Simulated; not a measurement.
Run report: Mo, geometry relaxation

- system: Mo (Im-3m, 1 atom in the cell)
- method: DFT, PBE, all-electron LAPW, no spin polarisation

The structure derives from an entry of the Crystallography Open Database. Figures and captions count atoms from 1; the log counts them from 0 in places.

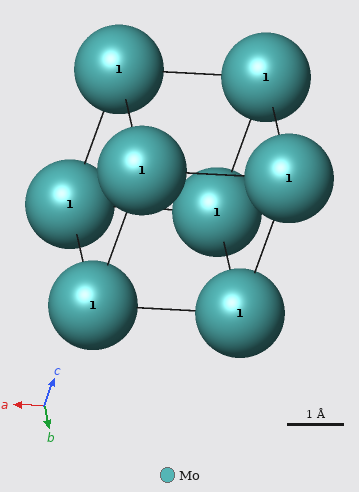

The input geometry (spheres-only view of the cell of the calculation, seen at an oblique angle; atoms are numbered from 1 in the order of the input).

**Results in brief**

- outcome: converged
- space group (tolerance 0.01 Å): Im-3m (229)
- electrons in bands (core shells apart): 30
- free energy: −110177.8476 eV
- Fermi energy: 23.106 eV
- pressure: 0.00 GPa
- final volume: 15.80 Å³
- largest force (length of the vector) at the end: under 0.001 eV/Å
- final cell: a = 2.738 Å, b = 2.738 Å, c = 2.738 Å, α = 109.47°, β = 109.47°, γ = 109.47°
- hardware: 1 thread of an x86-64 CPU, shared host
- wall time: 35 s
- peak memory: 0.38 GiB

**Notes**

Settings chosen away from the usual ones: scf.mixing.preconditioner = "local_kerker".

**Input**
```yaml
crystal:
  lattice:
    - [-1.573415, 1.573415, 1.573415]
    - [1.573415, -1.573415, 1.573415]
    - [1.573415, 1.573415, -1.573415]
  atoms:
    - { symbol: Mo, position: [0.0, 0.0, 0.0] }
kpoints:
  mp_grid: { grid: [15, 15, 15] }
scf:
  occupations: { method: fermi_dirac, width: 0.05 }
  mixing: { preconditioner: local_kerker }
hamiltonian:
  xc: pbe
  pseudopotentials: { kind: all_electron, lapw: { basis_error: 0.001 } }
output:
  forces: true
  stress: true
relax:
  f_tol: 0.005
  max_steps: 80
  cell: {}
```

Run as:
```bash
dft run input.yaml --threads 1 --pin off --max-ram 2048MiB --backend cpu --events-out ev --progress --plain --runs-dir out
```

**The program's output**
```
LAPW: plane waves up to 8.398 Å⁻¹, error target 1.0e-3 eV per atom; small_component_spin mean_spin; Mo in spheres of 1.322 Å, 30 of its electrons in bands, Dirac shells [] (how accurate: hamiltonian.pseudopotentials.lapw.basis_error, Limitations)
Engine: dft, x86_64-unknown-linux-gnu
Pseudopotentials: kind: all_electron
Pseudopotential: Mo, LAPW, valence charge 30, lapw/all_electron/scalar/gaussian/Mo, Koelling and Harmon's equation, gaussian nucleus
Functional definition: PBE
  parameter kappa = 0.804
  parameter beta = 0.06672455060314922
  exchange = pbe_x(kappa = kappa, mu = beta*pi^2/3)
  correlation = pbe_c(beta = beta)
Crystal: 1 atoms, lattice volume = 15.581 Å³
Basis set: ecut = 268.72449086049056 eV, 141 PW (Γ), exchange–correlation at level 2
Bands: 19, of which v1, the nominal top of the filled ones, is band 15 counted from 1 (14 counted from 0)
Symmetry: 48 space group operations
Space group: Im-3m (ITA 229), of the structure as read, at distance tolerance 2.5e-5 Å
k-points: 120 of 3375
Non-local potential: Mo, projectors of the file, none
Initial density: superposition of atomic densities (chi_scale 0.1, normalization cell)
Initial wavefunctions: plane waves of lowest kinetic energy (no species holds an atomic orbital)
Functional: x = pbe(κ = 0.804, μ = 0.2195149727645171), c = pbe(β = 0.06672455060314922)
iter 1 solved again at ethr=1.26e-3 eV; its pass at ethr=1.00e-1 eV (dr2=3.78e-1 eV) is discarded
SCF iter   1: F=—  HF=-110178.445743 eV  |F-HF|=—  |Δ(HF+E_count)|=         —  Δρ=6.19e-2  dr2=3.80e-1  ethr=1.26e-3  ⟨swp⟩=2.1  Hψ=13924  notcnv=0
SCF iter   2: F=—  HF=-110177.861823 eV  |F-HF|=—  |Δ(HF+E_count)|=   5.84e-1  Δρ=2.30e-2  dr2=6.18e-2  ethr=1.26e-3  ⟨swp⟩=2.1  Hψ=7092  notcnv=0
SCF iter   3: F=—  HF=-110177.845600 eV  |F-HF|=—  |Δ(HF+E_count)|=         —  Δρ=1.20e-2  dr2=2.02e-2  ethr=2.06e-4  ⟨swp⟩=2.0  Hψ=6624  notcnv=0
the basis was enlarged: its passes take 555.2 KiB over the memory plan, 1 of 1 planned eigensolver slots
SCF iter   4: F=—  HF=-110177.844812 eV  |F-HF|=—  |Δ(HF+E_count)|=   7.87e-4  Δρ=3.83e-3  dr2=2.42e-3  ethr=6.74e-5  ⟨swp⟩=2.0  Hψ=6403  notcnv=0
iter 5 solved again at ethr=4.76e-7 eV; its pass at ethr=8.05e-6 eV (dr2=1.43e-4 eV) is discarded
SCF iter   5: F=—  HF=-110177.845052 eV  |F-HF|=—  |Δ(HF+E_count)|=   2.39e-4  Δρ=1.03e-3  dr2=1.43e-4  ethr=4.76e-7  ⟨swp⟩=2.0  Hψ=11203  notcnv=0
SCF iter   6: F=—  HF=-110177.845051 eV  |F-HF|=—  |Δ(HF+E_count)|=   1.01e-6  Δρ=1.50e-4  dr2=1.90e-6  ethr=4.75e-7  ⟨swp⟩=2.0  Hψ=6621  notcnv=0
SCF iter   7: F=-110177.845050 eV  HF=-110177.845050 eV  |F-HF|=1.33e-8  |Δ(HF+E_count)|=   6.61e-7  Δρ=1.15e-5  dr2=7.00e-9  ethr=6.32e-9  ⟨swp⟩=2.0  Hψ=6621  notcnv=0
SCF 1 converged in 7 iterations: F = -110177.845050 eV  dr2 = 7.00e-9
relax step   1: F+E_penalty+E_count = -110177.84505019 eV  Δ(F+E_penalty+E_count) = +0.000e0 eV  max|allowed force component| = 0.000e0 eV/Å  Δτ_max = 0.0000 Å  P = +3.787 GPa  Ω = 15.581 Å³  (7 SCF iters, accepted)
Crystal: 1 atoms, lattice volume = 16.237 Å³
Basis set: ecut = 261.4296056787255 eV, 141 PW (Γ), exchange–correlation at level 2
Initial density: handed on by an earlier stage of this run
Initial wavefunctions: those handed on with the density
iter 1 solved again at ethr=3.25e-7 eV; its pass at ethr=1.00e-1 eV (dr2=9.76e-5 eV) is discarded
SCF iter   1: F=—  HF=-110177.839085 eV  |F-HF|=—  |Δ(HF+E_count)|=         —  Δρ=1.03e-3  dr2=9.91e-5  ethr=3.25e-7  ⟨swp⟩=4.8  Hψ=12463  notcnv=0
iter 2 solved again at ethr=1.92e-8 eV; its pass at ethr=3.25e-7 eV (dr2=5.76e-6 eV) is discarded
SCF iter   2: F=—  HF=-110177.838263 eV  |F-HF|=—  |Δ(HF+E_count)|=   8.23e-4  Δρ=2.63e-4  dr2=5.75e-6  ethr=1.92e-8  ⟨swp⟩=2.0  Hψ=11537  notcnv=0
SCF iter   3: F=—  HF=-110177.838254 eV  |F-HF|=—  |Δ(HF+E_count)|=   8.52e-6  Δρ=1.57e-4  dr2=2.13e-6  ethr=1.92e-8  ⟨swp⟩=2.0  Hψ=6623  notcnv=0
SCF iter   4: F=—  HF=-110177.838255 eV  |F-HF|=—  |Δ(HF+E_count)|=   7.49e-7  Δρ=4.91e-5  dr2=2.32e-7  ethr=7.09e-9  ⟨swp⟩=2.0  Hψ=6623  notcnv=0
SCF iter   5: F=-110177.838255 eV  HF=-110177.838255 eV  |F-HF|=1.12e-9  |Δ(HF+E_count)|=   4.76e-8  Δρ=8.57e-6  dr2=8.13e-9  ethr=7.74e-10  ⟨swp⟩=2.0  Hψ=6623  notcnv=0
SCF 2 converged in 5 iterations: F = -110177.838255 eV  dr2 = 8.13e-9
relax step   2: F+E_penalty+E_count = -110177.83825487 eV  Δ(F+E_penalty+E_count) = +6.795e-3 eV  max|allowed force component| = 0.000e0 eV/Å  Δτ_max = 0.0000 Å  P = -6.724 GPa  Ω = 16.237 Å³  (5 SCF iters, rejected (line search))
Crystal: 1 atoms, lattice volume = 15.811 Å³
Basis set: ecut = 266.1078497461487 eV, 141 PW (Γ), exchange–correlation at level 2
iter 1 solved again at ethr=1.30e-7 eV; its pass at ethr=1.00e-1 eV (dr2=3.89e-5 eV) is discarded
SCF iter   1: F=—  HF=-110177.847960 eV  |F-HF|=—  |Δ(HF+E_count)|=         —  Δρ=6.66e-4  dr2=3.95e-5  ethr=1.30e-7  ⟨swp⟩=4.8  Hψ=12454  notcnv=0
iter 2 solved again at ethr=8.33e-9 eV; its pass at ethr=1.30e-7 eV (dr2=2.50e-6 eV) is discarded
SCF iter   2: F=—  HF=-110177.847624 eV  |F-HF|=—  |Δ(HF+E_count)|=   3.36e-4  Δρ=1.76e-4  dr2=2.50e-6  ethr=8.33e-9  ⟨swp⟩=2.0  Hψ=11540  notcnv=0
SCF iter   3: F=—  HF=-110177.847621 eV  |F-HF|=—  |Δ(HF+E_count)|=   3.53e-6  Δρ=1.06e-4  dr2=9.38e-7  ethr=8.32e-9  ⟨swp⟩=2.0  Hψ=6621  notcnv=0
SCF iter   4: F=—  HF=-110177.847621 eV  |F-HF|=—  |Δ(HF+E_count)|=   3.22e-7  Δρ=3.27e-5  dr2=1.03e-7  ethr=3.13e-9  ⟨swp⟩=2.0  Hψ=6621  notcnv=0
SCF iter   5: F=-110177.847621 eV  HF=-110177.847621 eV  |F-HF|=4.95e-10  |Δ(HF+E_count)|=   1.55e-8  Δρ=5.75e-6  dr2=3.92e-9  ethr=3.43e-10  ⟨swp⟩=2.0  Hψ=6621  notcnv=0
SCF 3 converged in 5 iterations: F = -110177.847621 eV  dr2 = 3.92e-9
relax step   3: F+E_penalty+E_count = -110177.84762095 eV  Δ(F+E_penalty+E_count) = -2.571e-3 eV  max|allowed force component| = 0.000e0 eV/Å  Δτ_max = 0.0000 Å  P = -0.162 GPa  Ω = 15.811 Å³  (5 SCF iters, accepted)
Crystal: 1 atoms, lattice volume = 15.801 Å³
Basis set: ecut = 266.219272405924 eV, 141 PW (Γ), exchange–correlation at level 2
iter 1 solved again at ethr=3.64e-11 eV; its pass at ethr=1.00e-1 eV (dr2=1.09e-8 eV) is discarded
SCF iter   1: F=—  HF=-110177.847626 eV  |F-HF|=—  |Δ(HF+E_count)|=         —  Δρ=1.49e-5  dr2=1.58e-8  ethr=3.64e-11  ⟨swp⟩=5.9  Hψ=12604  notcnv=0
SCF iter   2: F=-110177.847626 eV  HF=-110177.847626 eV  |F-HF|=1.80e-9  |Δ(HF+E_count)|=   3.91e-7  Δρ=6.92e-6  dr2=4.41e-9  ethr=3.64e-11  ⟨swp⟩=3.0  Hψ=7000  notcnv=0
SCF 4 converged in 2 iterations: F = -110177.847626 eV  dr2 = 4.41e-9
relax step   4: F+E_penalty+E_count = -110177.84762590 eV  Δ(F+E_penalty+E_count) = -4.952e-6 eV  max|allowed force component| = 0.000e0 eV/Å  Δτ_max = 0.0000 Å  P = +0.002 GPa  Ω = 15.801 Å³  (2 SCF iters, accepted)
iter 1 solved again at ethr=1.61e-11 eV; its pass at ethr=1.00e-1 eV (dr2=4.82e-9 eV) is discarded
SCF iter   1: F=—  HF=-110177.847626 eV  |F-HF|=—  |Δ(HF+E_count)|=         —  Δρ=6.82e-6  dr2=4.77e-9  ethr=1.61e-11  ⟨swp⟩=7.6  Hψ=15383  notcnv=0  reapply=21
SCF iter   2: F=-110177.847626 eV  HF=-110177.847626 eV  |F-HF|=8.15e-10  |Δ(HF+E_count)|=   2.03e-7  Δρ=4.29e-6  dr2=2.08e-9  ethr=1.59e-11  ⟨swp⟩=2.8  Hψ=6784  notcnv=0
SCF 5 converged in 2 iterations: F = -110177.847626 eV  dr2 = 2.08e-9
relax step   5: F+E_penalty+E_count = -110177.84762611 eV  Δ(F+E_penalty+E_count) = -2.107e-7 eV  max|allowed force component| = 0.000e0 eV/Å  Δτ_max = 0.0000 Å  P = +0.002 GPa  Ω = 15.801 Å³  stress off target by 2.21e-3 GPa  SCF on the basis re-selected at this cell (its energy is not comparable with the rows above)  (2 SCF iters)
```

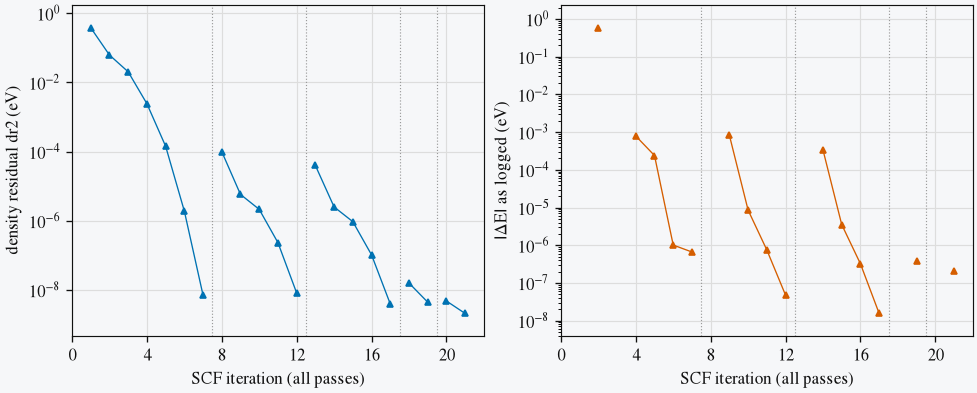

Convergence of the self-consistent field: density residual dr2 and size of the energy change against the SCF iteration. The dotted lines part the SCF passes of the relaxation: geometry steps, rejected trials and re-solves on a re-selected basis. The 5 passes take 2 to 7 iterations each, 21 in all.

```
basis re-selected at this cell: Δ(F+E_penalty+E_count) = -2.107e-7 eV, ΔP = +0.000 GPa vs the last step (what re-selecting the basis moved, after the strain that the cell walked since its last selection, with what the two solves' SCF thresholds leave and, on support functions, any second-order correction that the steps lacked; it is no measure of the basis error at this ecutwfc). This SCF's stress stands 2.21e-3 GPa from its target on what of the cell is left free (relax.cell.stress_tol is 5.00e-2 GPa) and its largest allowed force component is 0.00e0 eV/Å (relax.f_tol is 5.00e-3 eV/Å): within both
SCF converged after 2 iterations
Free energy (F): -110177.847626 eV
Harris-Foulkes:  -110177.847626 eV  (|F-HF|=8.15e-10)
Internal energy: -110177.841942 eV  (E = F + TS)
E sigma→0 (E₀):  -110177.844784 eV
Entropy (-TS):   -0.005684 eV (-5.684 meV/atom)
Fermi energy:    23.105967 eV
--- Per-component energies (eV) ---
  E_band       = -4088.668061
  E_kinetic    = 114177.903735
  E_xc         = -3371.055333
  E_electrostatic = -220984.690344  (all electrons and nuclei)
  E_smearing   = -0.005684  (= −TS)
  E_closure    = 0.000000  (closes the sum)
  E_atoms      = -110166.923224  (free atoms, spherical and without spin; not in F)
  Σ components = -110177.847626   (vs F -110177.847626, Δ=0.00e0)
  Basis errors (estimates in eV, not in F): energy 2.4e-4 per atom: plane waves 2.1e-4 (1.1e-4 summed), levels above the bands 4.0e-83, relativity 6.6e-8, radial functions 3.8e-5, core shells 3.6e-7; eigenvalues (radial functions only) 1.5e-6; not estimated: angular momenta, meshes, grids; target (lapw.basis_error) 1.0e-3; muffin-tin radii Mo 1.328 Å
--- Forces (eV/Å), atoms counted from 1 ---
  atom   1  Mo    -0.00000000     0.00000000     0.00000000
  max |Σ_I F_I| component: 1.71e-30 eV/Å
--- Stress (GPa, compression-positive) ---
        0.002210      -0.000000       0.000000
       -0.000000       0.002210      -0.000000
        0.000000      -0.000000       0.002210
  P = ⅓ Tr σ = 0.0022 GPa (0.022 kbar)
--- Relaxed structure (4 steps of the walk, 3 accepted, 1 SCFs on fresh bases) ---
  F+E_penalty+E_count = -110177.84762611 eV   max|allowed force component| = 0.000e0 eV/Å   (the final SCF, on the basis selected at the relaxed cell)
  cell:  # Å, volume = 15.8013 Å³
    - [-1.5808008633935848, 1.5808008633935848, 1.5808008633935848]
    - [1.5808008633935848, -1.5808008633935848, 1.5808008633935848]
    - [1.5808008633935848, 1.5808008633935848, -1.5808008633935848]
  atoms:
    - { symbol: Mo, position: [0.0, 0.0, 0.0] }
```

**Trajectory as extended XYZ (Å, eV, eV/Å), 5 frames, from step=1 to step=5**
```
1
Lattice="-1.5734 1.5734 1.5734 1.5734 -1.5734 1.5734 1.5734 1.5734 -1.5734" Properties=species:S:1:pos:R:3:forces:R:3 step=1 energy=-110177.84505 pressure_GPa=3.79
Mo    0.0000    0.0000    0.0000    0.0000   0.0000   0.0000
1
Lattice="-1.5952 1.5952 1.5952 1.5952 -1.5952 1.5952 1.5952 1.5952 -1.5952" Properties=species:S:1:pos:R:3:forces:R:3 step=2 energy=-110177.83825 pressure_GPa=-6.72 accepted=F
Mo    0.0000    0.0000    0.0000    0.0000   0.0000   0.0000
1
Lattice="-1.5811 1.5811 1.5811 1.5811 -1.5811 1.5811 1.5811 1.5811 -1.5811" Properties=species:S:1:pos:R:3:forces:R:3 step=3 energy=-110177.84762 pressure_GPa=-0.16
Mo    0.0000    0.0000    0.0000    0.0000   0.0000   0.0000
1
Lattice="-1.5808 1.5808 1.5808 1.5808 -1.5808 1.5808 1.5808 1.5808 -1.5808" Properties=species:S:1:pos:R:3:forces:R:3 step=4 energy=-110177.84763 pressure_GPa=0.00
Mo    0.0000    0.0000    0.0000    0.0000   0.0000   0.0000
1
Lattice="-1.5808 1.5808 1.5808 1.5808 -1.5808 1.5808 1.5808 1.5808 -1.5808" Properties=species:S:1:pos:R:3:forces:R:3 step=5 energy=-110177.84763 pressure_GPa=0.00
Mo    0.0000    0.0000    0.0000    0.0000   0.0000   0.0000
```
